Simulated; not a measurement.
# Field-gradient calculation, with input and output: TaN

System: TaN (P6₃mc, 4 atoms in the cell).
Method: DFT, PBE, PAW with the program's default frozen-core files, scalar-relativistic, no spin polarisation.

The structure derives from an entry of the Crystallography Open Database. It belongs to a series of runs on one base structure; here: zz strain of -1 %, PAW files. Figures and captions count atoms from 1; the log counts them from 0 in places.

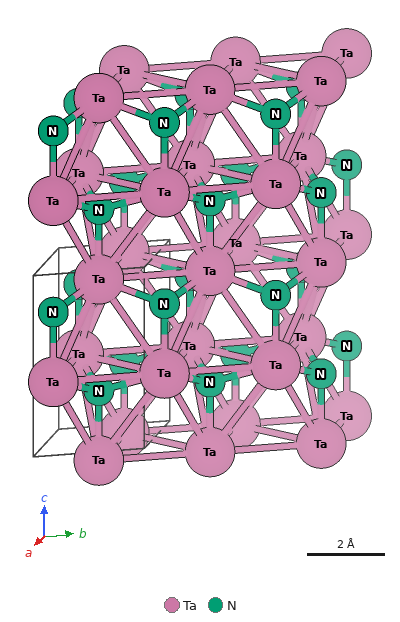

The structure as given in the input (ball-and-stick view of the cell of the calculation, repeated 2 × 3 × 2, seen slightly off an axis).

### Key numbers

- outcome: converged
- space group (tolerance 0.01 Å): P6₃mc (186)
- electrons treated: 36
- free energy: −20629.6622 eV
- Fermi energy: 22.980 eV
- pressure: 144.10 GPa
- field gradient V_zz (10²¹ V/m²): Ta 12.01, Ta 12.01, N 1.03, N 1.03
- largest force (length of the vector): 1.758 eV/Å
- hardware: 1 thread of Arm Neoverse V1, 24 GiB of memory available, shared host
- wall time: 4.8 s
- peak memory: 0.37 GiB

### Notes

Warnings of the run: the field gradients leave out spin–orbit coupling. Spin–orbit coupling is left out, which matters for Ta. The cell is under a pressure of 144 GPa at this level, so it is not at its equilibrium volume.

### Input file
```yaml
crystal:
  lattice:
    - [3.0500010905, 0.0, 0.0]
    - [-1.5250005453, 2.641378426, 0.0]
    - [0.0, 0.0, 4.8906]
  atoms:
    - { symbol: Ta, position: [0.3333333333, 0.6666666667, 0.0] }
    - { symbol: Ta, position: [0.6666666667, 0.3333333333, 0.5] }
    - { symbol: "N", position: [0.3333333333, 0.6666666667, 0.385] }
    - { symbol: "N", position: [0.6666666667, 0.3333333333, 0.885] }
kpoints:
  mp_grid: { grid: [9, 9, 5] }
scf:
  occupations: { method: fermi_dirac, width: 0.01 }
hamiltonian:
  xc: pbe
  pseudopotentials: { kind: paw }
output:
  forces: true
  stress: true
  eigenvalues: true
  efg: { contact_densities: true }
```

Launch command:
```bash
dft run input.yaml --threads 1 --pin off --max-ram 4096MiB --backend cpu --events-out ev --progress --plain --runs-dir out
```

### Output
```
Ta: output.efg is read without spin–orbit coupling, which moves field gradients at and beside such atoms by some per cent and up to a factor of two; PAW files take it under magnetization.noncollinear and magnetization.spin_orbit
Engine: dft, aarch64-unknown-linux-gnu
Pseudopotentials: kind: paw
Pseudopotential: Ta, paw, valence charge 13, recommended cutoff 420 eV (normal), Ta.paw
Pseudopotential: N, paw, valence charge 5, recommended cutoff 420 eV (normal), N.paw
Functional definition: PBE
  parameter kappa = 0.804
  parameter beta = 0.06672455060314922
  exchange = pbe_x(kappa = kappa, mu = beta*pi^2/3)
  correlation = pbe_c(beta = beta)
Crystal: 4 atoms, lattice volume = 39.400 Å³
Basis set: ecut = 420 eV, 761 PW (Γ), exchange–correlation on 48×48×72 points (8 copies of the dense FFT grid, shifted against one another)
Bands: 22, of which v1, the nominal top of the filled ones, is band 18 counted from 1 (17 counted from 0)
Symmetry: 12 space group operations
Space group: P63mc (ITA 186), of the structure as read, at distance tolerance 3.4e-5 Å
k-points: 36 of 405 (time reversal used)
Non-local potential: Ta, projectors of the file, l = 0: 3, l = 1: 2, l = 2: 2, l = 3: 1
Non-local potential: N, projectors of the file, l = 0: 2, l = 1: 2, l = 2: 1
PAW form: soft (Blöchl's): semilocal exchange-correlation on the pseudo side does not see the compensation charge
PAW one-centre angular grid: Ta, 590 points (default); XC on 64 Gauss nodes
PAW one-centre angular grid: N, 110 points (default); XC on 64 Gauss nodes
Initial density: superposition of atomic densities (neutral atoms: chi_scale 0, normalization atom), corrected by the library's trained network
Initial wavefunctions: pseudopotential atomic-orbital guess
Functional: x = pbe(κ = 0.804, μ = 0.2195149727645171), c = pbe(β = 0.06672455060314922)
SCF iter   1: F=—  HF=-20629.720960 eV  |F-HF|=—  |Δ(HF+E_count)|=         —  Δρ=2.48e-2  dr2=2.30e-1  ethr=1.77e-3  ⟨swp⟩=5.9  Hψ=3792  notcnv=0
preconditioner: auto → none  [insulator: Δε(μ)=0.035 eV  Ē_g=10.264 eV  σ=0.010 eV  W_gap=0.67  n_scr=10 (ndim 8)  ℏωp=26.5 eV  f_vac=0.000  D(μ)=3.66/eV (n_scr^D=36)  ε∞_Penn≈7.6]
SCF iter   2: F=—  HF=-20629.662302 eV  |F-HF|=—  |Δ(HF+E_count)|=   5.87e-2  Δρ=4.84e-3  dr2=4.32e-3  ethr=6.38e-4  ⟨swp⟩=2.0  Hψ=1405  notcnv=0  defer=4
SCF iter   3: F=—  HF=-20629.662019 eV  |F-HF|=—  |Δ(HF+E_count)|=   2.83e-4  Δρ=1.95e-3  dr2=5.77e-4  ethr=1.20e-5  ⟨swp⟩=2.0  Hψ=1238  notcnv=0  defer=4
SCF iter   4: F=—  HF=-20629.662171 eV  |F-HF|=—  |Δ(HF+E_count)|=   1.52e-4  Δρ=1.83e-4  dr2=8.73e-6  ethr=1.60e-6  ⟨swp⟩=2.3  Hψ=1217  notcnv=0  defer=4
SCF iter   5: F=—  HF=-20629.662195 eV  |F-HF|=—  |Δ(HF+E_count)|=   2.36e-5  Δρ=4.44e-5  dr2=2.87e-7  ethr=2.43e-8  ⟨swp⟩=2.0  Hψ=1301  notcnv=0  defer=4
SCF iter   6: F=-20629.662195 eV  HF=-20629.662195 eV  |F-HF|=2.75e-8  |Δ(HF+E_count)|=   1.16e-7  Δρ=1.03e-5  dr2=3.26e-8  ethr=2.78e-10  ⟨swp⟩=6.2  Hψ=3394  notcnv=0
SCF 1 converged in 6 iterations: F = -20629.662195 eV  dr2 = 3.26e-8
  greatest PAW one-centre occupation: 1.000 electrons in one spin orbital (limit 2), on the Ta atom at site 1 (counted from 0), in its partial waves of l = 0
SCF converged after 6 iterations
Free energy (F): -20629.662195 eV
Harris-Foulkes:  -20629.662195 eV  (|F-HF|=2.75e-8)
Internal energy: -20629.661075 eV  (E = F + TS)
E sigma→0 (E₀):  -20629.661635 eV
Entropy (-TS):   -0.001120 eV (-0.280 meV/atom)
Fermi energy:    22.979540 eV
--- Per-component energies (eV) ---
  E_band       = -38.579277
  E_kinetic    = 1045.872175
  E_local      = -1333.059514  (includes V_loc(G=0)·N_el)
  E_nonlocal   = 134.797567
  E_hartree    = 484.057885
  E_xc         = -569.832711
  E_vxc        = -577.704012  (∫ρ·V_xc dr)
  E_paw        = -17057.957072  (= ΣΔE_a)
  E_vpaw       = -276.602733  (= ΣTr[D̂ρ^β])
  E_aug_tail   = 0.000619  (compensation charges beyond the density's cutoff)
  E_ewald      = -3333.540026
  E_smearing   = -0.001120  (= −TS)
  E_closure    = -0.000000  (closes the sum)
  Σ components = -20629.662195   (vs F -20629.662195, Δ=0.00e0)
--- Forces (eV/Å), atoms counted from 1 ---
  atom   1  Ta     0.00000000    -0.00000000     1.75837961
  atom   2  Ta     0.00000000     0.00000000     1.75837961
  atom   3  N      0.00000000    -0.00000000    -1.75835746
  atom   4  N     -0.00000000     0.00000000    -1.75835746
  max |Σ_I F_I| component: 4.43e-5 eV/Å
--- Stress (GPa, compression-positive) ---
      150.945447       0.000000       0.000000
        0.000000     150.945447       0.000000
        0.000000       0.000000     130.413922
  P = ⅓ Tr σ = 144.1016 GPa (1441.016 kbar)
--- PAW observables at the nuclei: V_zz in 10²¹ V/m², potentials from the cell's mean, atoms counted from 1 ---
  atom   1  Ta V_zz =   +12.012117   η = 0.0000   by run symmetry: allowed
            electrostatic potential = -14505.774904 V   contact ρ = 8154534.089437 e/Å³
  atom   2  Ta V_zz =   +12.012117   η = 0.0000   by run symmetry: allowed
            electrostatic potential = -14505.774904 V   contact ρ = 8154534.089437 e/Å³
  atom   3  N  V_zz =    +1.028797   η = 0.0000   by run symmetry: allowed
            electrostatic potential = -532.832069 V   contact ρ = 1415.157411 e/Å³
  atom   4  N  V_zz =    +1.028797   η = 0.0000   by run symmetry: allowed
            electrostatic potential = -532.832069 V   contact ρ = 1415.157411 e/Å³
--- Band table (eV; the first three rows and the last of 36) ---
  k-point 0: bands = ["-45.3171", "-45.2116", "-13.1823", "-12.0155", "-12.0155", "-11.8069", "-11.8069", "-11.7440", "3.6332", "5.2471", "14.0467", "14.0467", "14.4572", "15.0526", "15.0526", "15.4858", "22.0726", "22.0726", "22.6181", "25.0722", "25.6711", "25.6711"]
  k-point 1: bands = ["-45.3072", "-45.2218", "-13.0593", "-11.9959", "-11.9959", "-11.8986", "-11.8271", "-11.8271", "3.8845", "5.2009", "14.1069", "14.1069", "14.1742", "14.9149", "14.9149", "14.9379", "22.4650", "22.4650", "23.1562", "25.4837", "25.6174", "25.6174"]
  k-point 2: bands = ["-45.2809", "-45.2483", "-12.7249", "-12.2833", "-11.9442", "-11.9442", "-11.8797", "-11.8797", "4.4602", "4.9707", "13.8209", "14.0772", "14.2976", "14.2976", "14.6028", "14.6028", "23.5253", "23.5253", "24.2548", "24.8525", "24.8525", "25.2561"]
  k-point 35: bands = ["-45.1948", "-45.1948", "-13.0650", "-13.0650", "-12.5819", "-12.4580", "-12.0515", "-12.0515", "6.3003", "6.3003", "14.1927", "14.1927", "14.8195", "15.7165", "16.7404", "16.7404", "20.7234", "21.2366", "24.4669", "24.4669", "25.7110", "26.2505"]
```

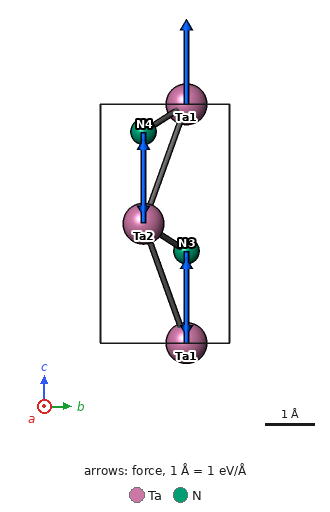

Forces on the atoms as blue arrows (ball-and-stick view of the cell of the calculation, along the a axis; atoms are numbered from 1 in the order of the input). The largest act on Ta1, Ta2 (1.76 eV/Å); N3, N4 (1.76 eV/Å). The geometry is not a stationary point of this energy.
